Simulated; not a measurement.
# Ta2 (septet): B2PLYP, RPA-PBE over vertical spin and charge gaps, def2-SVP

How well do these functionals follow the top wave-function level for Ta2 (septet) over vertical spin and charge gaps?

The runs use an electronic-structure code, Gaussian basis; def2-SVP, all electrons in the functionals, frozen cores in the correlation of double hybrids and RPA.

The runs, in order: B2PLYP, RPA-PBE, at charge 0, septet; charge 0, quintet; charge 0, nonet; charge 1, sextet; charge 1, octet.

17 further runs of the same task are left out: 4 that didn't finish, 13 set aside as unsound or not needed. Runs told in other sessions of the task aren't counted.

## (1) The geometry

The geometry is a PBE0/def2-TZVP stationary point (not a proven minimum). No spin-orbit coupling is included. Elements past krypton take def2 core potentials.

2 atoms, charge 0, spin multiplicity 7.

Atoms are counted from 1 here; the program's logs count them from 0.

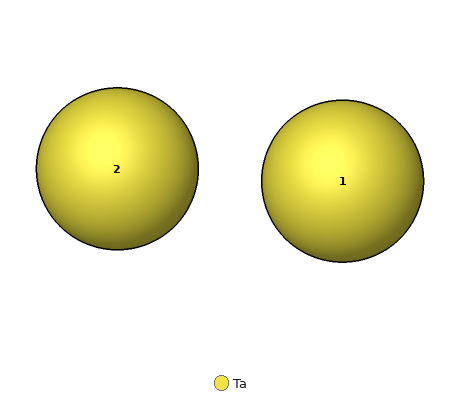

The geometry (tantalum yellow); atoms are numbered from 1 in the order of the file.

No dispersion term is added.

The geometry shown and the zero of energy belong to the point charge 0, septet. The yardstick, UCCSD(T), and other wave-function levels (R restricted, U unrestricted, valence and pair active spaces) come from earlier runs.

## (2) B2PLYP, charge 0, septet

Contents of in.yaml:

```yaml
crystal:
  periodic: [false, false, false]
  atoms:
    - {symbol: Ta, position_ang: [0.000000, 0.000000, 0.000000]}
    - {symbol: Ta, position_ang: [0.000000, 0.000000, 2.421800]}
basis:
  gaussian: {orbitals: def2-SVP}
magnetization: {spin_polarized: true, initial_magnetization: 6}
hamiltonian: {xc: {name: B2PLYP}}
correlation: {electrons: outside_noble_gas}
```

Command:

```bash
> dft run in.yaml --threads 1 --pin off --events-out ev --progress --plain --max-ram 2393MiB
```

Log:

```text
Functional definition: B2PLYP
  name "B2PLYP"
  cite "Grimme, J. Chem. Phys. 124, 034108 (2006) doi:10.1063/1.2148954"
  cite "Becke, Phys. Rev. A 38, 3098 (1988) doi:10.1103/PhysRevA.38.3098"
  cite "Lee, Yang & Parr, Phys. Rev. B 37, 785 (1988) doi:10.1103/PhysRevB.37.785"
  parameter a = 0.53
  parameter c = 0.27
  exchange = (1 - a)*b88_x + a*exact_x
  correlation = (1 - c)*lyp_c + c*(mp2_os + mp2_ss)
634 factors; integrals over basis functions are off by at most 8.6e-4 eV
mean field evaluation 1: about -3080.1773 eV, gradient 1.7e1 eV
mean field evaluation 2: about -3080.3501 eV, gradient 1.7e1 eV
mean field evaluation 4: about -3081.8890 eV, gradient 6.9e-1 eV
mean field evaluation 8: about -3081.9043 eV, gradient 1.2e-1 eV
mean field evaluation 16: about -3081.9058 eV, gradient 3.7e-3 eV
mean field evaluation 32: about -3081.9058 eV, gradient 1.2e-5 eV
mean field evaluation 64: about -3081.9058 eV, gradient 3.2e-6 eV
mean field evaluation 96: about -3082.0119 eV, gradient 1.4e-1 eV
mean field evaluation 128: about -3082.0375 eV, gradient 5.3e-2 eV
mean field evaluation 160: about -3081.5592 eV, gradient 4.1e0 eV
mean field -3082.03760435 eV, -113.2627928797 hartree, gradient 2.1e-6 eV, S^2 12.059703; 10 other end points of the search recorded, 0 dependent functions left out
8 core orbitals not correlated: weight in the atoms' cores, before any rotation towards them, 0.998 or more for the frozen orbitals, at most 0.001 for the correlated occupied ones
reference -3082.03770928 eV, -113.2627967360 hartree; 8, 2 occupied and 48, 54 virtual orbitals, 634 factors
second order -8.71549983 eV of doubles, -0.00000000 eV of singles
Total energy: -3084.39089424 eV, -113.3492746880 hartree
```

Run time: 52 s. Hardware: 1 thread of Arm Neoverse V2, shared host.

From the report: ⟨S²⟩ of the determinant 12.060 (pure septet: 12.00).

## (3) B2PLYP, charge 0, quintet

in.yaml, as its differences from that of step 2:

```diff
@@ -7,3 +7,3 @@
   gaussian: {orbitals: def2-SVP}
-magnetization: {spin_polarized: true, initial_magnetization: 6}
+magnetization: {spin_polarized: true, initial_magnetization: 4}
 hamiltonian: {xc: {name: B2PLYP}}
```

Same command.

Log (excerpt; [...] marks lines left out):

```text
Functional definition: B2PLYP
  name "B2PLYP"
  cite "Grimme, J. Chem. Phys. 124, 034108 (2006) doi:10.1063/1.2148954"
  cite "Becke, Phys. Rev. A 38, 3098 (1988) doi:10.1103/PhysRevA.38.3098"
  cite "Lee, Yang & Parr, Phys. Rev. B 37, 785 (1988) doi:10.1103/PhysRevB.37.785"
[...]
634 factors; integrals over basis functions are off by at most 8.6e-4 eV
[...]
mean field -3082.55486121 eV, -113.2818017186 hartree, gradient 4.0e-6 eV, S^2 6.175628; 10 other end points of the search recorded, 0 dependent functions left out
8 core orbitals not correlated: weight in the atoms' cores, before any rotation towards them, 0.999 or more for the frozen orbitals, at most 0.000 for the correlated occupied ones
reference -3082.55496641 eV, -113.2818055847 hartree; 7, 3 occupied and 49, 53 virtual orbitals, 634 factors
second order -10.75600220 eV of doubles, -0.00000000 eV of singles
Total energy: -3085.45908700 eV, -113.3885300481 hartree
```

It took 27 s on 1 thread of Arm Neoverse V2, shared host.

From the report: ⟨S²⟩ of the determinant 6.176 (pure quintet: 6.00).

From charge 0, septet: -24.6 kcal/mol.

## (4) B2PLYP, charge 0, nonet

in.yaml, as its differences from that of step 3:

```diff
@@ -7,3 +7,3 @@
   gaussian: {orbitals: def2-SVP}
-magnetization: {spin_polarized: true, initial_magnetization: 4}
+magnetization: {spin_polarized: true, initial_magnetization: 8}
 hamiltonian: {xc: {name: B2PLYP}}
```

Launched as before.

Log (excerpt; [...] marks lines left out):

```text
Functional definition: B2PLYP
  name "B2PLYP"
  cite "Grimme, J. Chem. Phys. 124, 034108 (2006) doi:10.1063/1.2148954"
  cite "Becke, Phys. Rev. A 38, 3098 (1988) doi:10.1103/PhysRevA.38.3098"
  cite "Lee, Yang & Parr, Phys. Rev. B 37, 785 (1988) doi:10.1103/PhysRevB.37.785"
[...]
634 factors; integrals over basis functions are off by at most 8.6e-4 eV
[...]
mean field -3081.88330628 eV, -113.2571225304 hartree, gradient 3.4e-6 eV, S^2 20.015011; 6 other end points of the search recorded, 0 dependent functions left out
8 core orbitals not correlated: weight in the atoms' cores, before any rotation towards them, 0.998 or more for the frozen orbitals, at most 0.001 for the correlated occupied ones
reference -3081.88341144 eV, -113.2571263949 hartree; 9, 1 occupied and 47, 55 virtual orbitals, 634 factors
second order -6.31110651 eV of doubles, -0.00000000 eV of singles
Total energy: -3083.58741020 eV, -113.3197471943 hartree
```

Wall time 13 s (1 thread of Arm Neoverse V2, shared host).

From the report: ⟨S²⟩ of the determinant 20.015 (pure nonet: 20.00).

From charge 0, septet: +18.5 kcal/mol.

## (5) B2PLYP, charge 1, sextet

in.yaml, as its differences from that of step 4:

```diff
@@ -7,3 +7,4 @@
   gaussian: {orbitals: def2-SVP}
-magnetization: {spin_polarized: true, initial_magnetization: 8}
+total_charge: 1
+magnetization: {spin_polarized: true, initial_magnetization: 5}
 hamiltonian: {xc: {name: B2PLYP}}
```

The command is unchanged.

Log (excerpt; [...] marks lines left out):

```text
Functional definition: B2PLYP
  name "B2PLYP"
  cite "Grimme, J. Chem. Phys. 124, 034108 (2006) doi:10.1063/1.2148954"
  cite "Becke, Phys. Rev. A 38, 3098 (1988) doi:10.1103/PhysRevA.38.3098"
  cite "Lee, Yang & Parr, Phys. Rev. B 37, 785 (1988) doi:10.1103/PhysRevB.37.785"
[...]
634 factors; integrals over basis functions are off by at most 8.6e-4 eV
[...]
mean field -3076.68256817 eV, -113.0659989300 hartree, gradient 2.7e-8 eV, S^2 8.783466; 10 other end points of the search recorded, 0 dependent functions left out
8 core orbitals not correlated: weight in the atoms' cores, before any rotation towards them, 0.999 or more for the frozen orbitals, at most 0.001 for the correlated occupied ones
reference -3076.68268325 eV, -113.0660031592 hartree; 7, 2 occupied and 49, 54 virtual orbitals, 634 factors
second order -7.85376305 eV of doubles, -0.00000000 eV of singles
Total energy: -3078.80319928 eV, -113.1439306857 hartree
```

Run time: 49 s. Hardware: 1 thread of Arm Neoverse V2, shared host.

From the report: ⟨S²⟩ of the determinant 8.783 (pure sextet: 8.75).

From charge 0, septet: +128.9 kcal/mol.

## (6) B2PLYP, charge 1, octet

in.yaml, as its differences from that of step 5:

```diff
@@ -8,3 +8,3 @@
 total_charge: 1
-magnetization: {spin_polarized: true, initial_magnetization: 5}
+magnetization: {spin_polarized: true, initial_magnetization: 7}
 hamiltonian: {xc: {name: B2PLYP}}
```

The command is unchanged.

Log (excerpt; [...] marks lines left out):

```text
Functional definition: B2PLYP
  name "B2PLYP"
  cite "Grimme, J. Chem. Phys. 124, 034108 (2006) doi:10.1063/1.2148954"
  cite "Becke, Phys. Rev. A 38, 3098 (1988) doi:10.1103/PhysRevA.38.3098"
  cite "Lee, Yang & Parr, Phys. Rev. B 37, 785 (1988) doi:10.1103/PhysRevB.37.785"
[...]
634 factors; integrals over basis functions are off by at most 8.6e-4 eV
[...]
mean field -3076.29388907 eV, -113.0517152365 hartree, gradient 2.5e-6 eV, S^2 15.759317; 8 other end points of the search recorded, 0 dependent functions left out
8 core orbitals not correlated: weight in the atoms' cores, before any rotation towards them, 0.998 or more for the frozen orbitals, at most 0.001 for the correlated occupied ones
reference -3076.29400515 eV, -113.0517195024 hartree; 8, 1 occupied and 48, 55 virtual orbitals, 634 factors
second order -5.80552627 eV of doubles, -0.00000000 eV of singles
Total energy: -3077.86149725 eV, -113.1093237744 hartree
```

It took 19 s on 1 thread of Arm Neoverse V2, shared host.

From the report: ⟨S²⟩ of the determinant 15.759 (pure octet: 15.75).

From charge 0, septet: +150.6 kcal/mol.

## (7) RPA-PBE, charge 0, septet

Contents of in.yaml:

```yaml
crystal:
  periodic: [false, false, false]
  atoms:
    - {symbol: Ta, position_ang: [0.000000, 0.000000, 0.000000]}
    - {symbol: Ta, position_ang: [0.000000, 0.000000, 2.421800]}
basis:
  gaussian: {orbitals: def2-SVP}
magnetization: {spin_polarized: true, initial_magnetization: 6}
hamiltonian: {xc: {name: PBE}}
correlation: {method: rpa, electrons: outside_noble_gas}
```

Launched as before.

Log (excerpt; [...] marks lines left out):

```text
Functional definition: PBE
  name "PBE"
  cite "Perdew, Burke & Ernzerhof, Phys. Rev. Lett. 77, 3865 (1996) doi:10.1103/PhysRevLett.77.3865"
  parent pbe
[...]
634 factors; integrals over basis functions are off by at most 8.6e-4 eV
[...]
mean field -3097.26340080 eV, -113.8223305790 hartree, gradient 1.6e-6 eV, S^2 12.003254; 10 other end points of the search recorded, 0 dependent functions left out
8 core orbitals not correlated: weight in the atoms' cores, before any rotation towards them, 0.999 or more for the frozen orbitals, at most 0.000 for the correlated occupied ones
reference -3060.33921477 eV, -112.4653917703 hartree; 8, 2 occupied and 48, 54 virtual orbitals, 634 factors
Total energy: -3071.20963195 eV, -112.8648722334 hartree
```

Wall time 32 s (1 thread of Arm Neoverse V2, shared host).

From the report: ⟨S²⟩ of the determinant 12.003 (pure septet: 12.00).

## (8) RPA-PBE, charge 0, quintet

in.yaml, as its differences from that of step 7:

```diff
@@ -7,3 +7,3 @@
   gaussian: {orbitals: def2-SVP}
-magnetization: {spin_polarized: true, initial_magnetization: 6}
+magnetization: {spin_polarized: true, initial_magnetization: 4}
 hamiltonian: {xc: {name: PBE}}
```

Launched as before.

Log (excerpt; [...] marks lines left out):

```text
Functional definition: PBE
  name "PBE"
  cite "Perdew, Burke & Ernzerhof, Phys. Rev. Lett. 77, 3865 (1996) doi:10.1103/PhysRevLett.77.3865"
  parent pbe
[...]
634 factors; integrals over basis functions are off by at most 8.6e-4 eV
[...]
mean field -3098.16222766 eV, -113.8553618567 hartree, gradient 2.0e-6 eV, S^2 6.001760; 17 other end points of the search recorded, 0 dependent functions left out
8 core orbitals not correlated: weight in the atoms' cores, before any rotation towards them, 0.999 or more for the frozen orbitals, at most 0.000 for the correlated occupied ones
reference -3058.96842420 eV, -112.4150161460 hartree; 7, 3 occupied and 49, 53 virtual orbitals, 634 factors
Total energy: -3072.23474222 eV, -112.9025443410 hartree
```

Run time: 26 s. Hardware: 1 thread of Arm Neoverse V2, shared host.

From the report: ⟨S²⟩ of the determinant 6.002 (pure quintet: 6.00).

From charge 0, septet: -23.6 kcal/mol.

## (9) RPA-PBE, charge 0, nonet

in.yaml, as its differences from that of step 8:

```diff
@@ -7,3 +7,3 @@
   gaussian: {orbitals: def2-SVP}
-magnetization: {spin_polarized: true, initial_magnetization: 4}
+magnetization: {spin_polarized: true, initial_magnetization: 8}
 hamiltonian: {xc: {name: PBE}}
```

Same command.

Log (excerpt; [...] marks lines left out):

```text
Functional definition: PBE
  name "PBE"
  cite "Perdew, Burke & Ernzerhof, Phys. Rev. Lett. 77, 3865 (1996) doi:10.1103/PhysRevLett.77.3865"
  parent pbe
[...]
634 factors; integrals over basis functions are off by at most 8.6e-4 eV
[...]
mean field -3096.38734454 eV, -113.7901361052 hartree, gradient 9.1e-7 eV, S^2 20.006505; 14 other end points of the search recorded, 0 dependent functions left out
8 core orbitals not correlated: weight in the atoms' cores, before any rotation towards them, 0.999 or more for the frozen orbitals, at most 0.001 for the correlated occupied ones
reference -3061.72088392 eV, -112.5161671753 hartree; 9, 1 occupied and 47, 55 virtual orbitals, 634 factors
Total energy: -3070.38845217 eV, -112.8346944331 hartree
```

Run time: 27 s. Hardware: 1 thread of Arm Neoverse V2, shared host.

From the report: ⟨S²⟩ of the determinant 20.007 (pure nonet: 20.00).

From charge 0, septet: +18.9 kcal/mol.

## (10) RPA-PBE, charge 1, sextet

in.yaml, as its differences from that of step 9:

```diff
@@ -7,3 +7,4 @@
   gaussian: {orbitals: def2-SVP}
-magnetization: {spin_polarized: true, initial_magnetization: 8}
+total_charge: 1
+magnetization: {spin_polarized: true, initial_magnetization: 5}
 hamiltonian: {xc: {name: PBE}}
```

Same command.

Log (excerpt; [...] marks lines left out):

```text
Functional definition: PBE
  name "PBE"
  cite "Perdew, Burke & Ernzerhof, Phys. Rev. Lett. 77, 3865 (1996) doi:10.1103/PhysRevLett.77.3865"
  parent pbe
[...]
634 factors; integrals over basis functions are off by at most 8.6e-4 eV
[...]
mean field -3091.36267041 eV, -113.6054827368 hartree, gradient 7.9e-7 eV, S^2 8.752014; 15 other end points of the search recorded, 0 dependent functions left out
8 core orbitals not correlated: weight in the atoms' cores, before any rotation towards them, 0.999 or more for the frozen orbitals, at most 0.000 for the correlated occupied ones
reference -3054.32706337 eV, -112.2444492815 hartree; 7, 2 occupied and 49, 54 virtual orbitals, 634 factors
Total energy: -3065.62173014 eV, -112.6595206296 hartree
```

Run time: 31 s. Hardware: 1 thread of Arm Neoverse V2, shared host.

From the report: ⟨S²⟩ of the determinant 8.752 (pure sextet: 8.75).

From charge 0, septet: +128.9 kcal/mol.

## (11) RPA-PBE, charge 1, octet

in.yaml, as its differences from that of step 10:

```diff
@@ -8,3 +8,3 @@
 total_charge: 1
-magnetization: {spin_polarized: true, initial_magnetization: 5}
+magnetization: {spin_polarized: true, initial_magnetization: 7}
 hamiltonian: {xc: {name: PBE}}
```

The command is unchanged.

Log (excerpt; [...] marks lines left out):

```text
Functional definition: PBE
  name "PBE"
  cite "Perdew, Burke & Ernzerhof, Phys. Rev. Lett. 77, 3865 (1996) doi:10.1103/PhysRevLett.77.3865"
  parent pbe
[...]
634 factors; integrals over basis functions are off by at most 8.6e-4 eV
[...]
mean field -3090.63097426 eV, -113.5785933991 hartree, gradient 7.0e-7 eV, S^2 15.753692; 7 other end points of the search recorded, 0 dependent functions left out
8 core orbitals not correlated: weight in the atoms' cores, before any rotation towards them, 0.999 or more for the frozen orbitals, at most 0.001 for the correlated occupied ones
reference -3056.08458633 eV, -112.3090370592 hartree; 8, 1 occupied and 48, 55 virtual orbitals, 634 factors
Total energy: -3064.80284798 eV, -112.6294272652 hartree
```

Run time: 16 s. Hardware: 1 thread of Arm Neoverse V2, shared host.

From the report: ⟨S²⟩ of the determinant 15.754 (pure octet: 15.75).

From charge 0, septet: +147.7 kcal/mol.

## (12) Against the wave-function levels

No level is safe as a reference over these points; UCCSD(T) serves as a yardstick only. It comes from earlier runs at the same points. Energies in kcal/mol, counted from charge 0, septet; blanks weren't run or aren't comparable.

```tsv
level	septet to quintet	septet to nonet	ionisation to the sextet cation	ionisation to the octet cation
UCCSD(T)	-21.6	15.4	127.5	144.1
B2PLYP	-24.6	18.5	128.9	150.6
RPA-PBE	-23.6	18.9	128.9	147.7
```

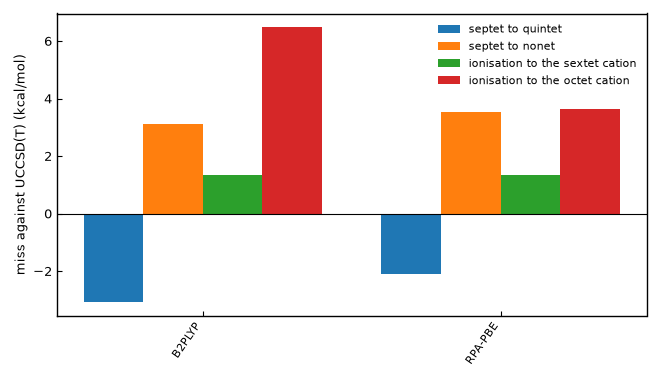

Misses of the gaps against UCCSD(T).

Largest miss and mean time a point (UCCSD(T) took 70 s a point; shared hosts):

```tsv
level	largest miss (kcal/mol)	where	time a point
B2PLYP	+6.5	ionisation to the octet cation	32 s
RPA-PBE	+3.7	ionisation to the octet cation	26 s
```

## (13) Summary of results

| quantity | value |
| --- | --- |
| septet to quintet, UCCSD(T) | -21.6 kcal/mol |
| septet to nonet, UCCSD(T) | 15.4 kcal/mol |
| ionisation to the sextet cation, UCCSD(T) | 127.5 kcal/mol |
| ionisation to the octet cation, UCCSD(T) | 144.1 kcal/mol |
| largest miss, B2PLYP | +6.5 kcal/mol (ionisation to the octet cation) |
| largest miss, RPA-PBE | +3.7 kcal/mol (ionisation to the octet cation) |

**Reading.** Of the functionals, RPA-PBE keep the smallest largest miss at the points compared (at most 3.7 kcal/mol) and B2PLYP strays most (6.5 kcal/mol, at ionisation to the octet cation). Functionals and the yardstick converge differently with the basis, so part of each miss in def2-SVP is the basis. The yardstick itself may be off where one determinant is a poor start. The program flags that the yardstick's amplitudes may have other solutions at some points.
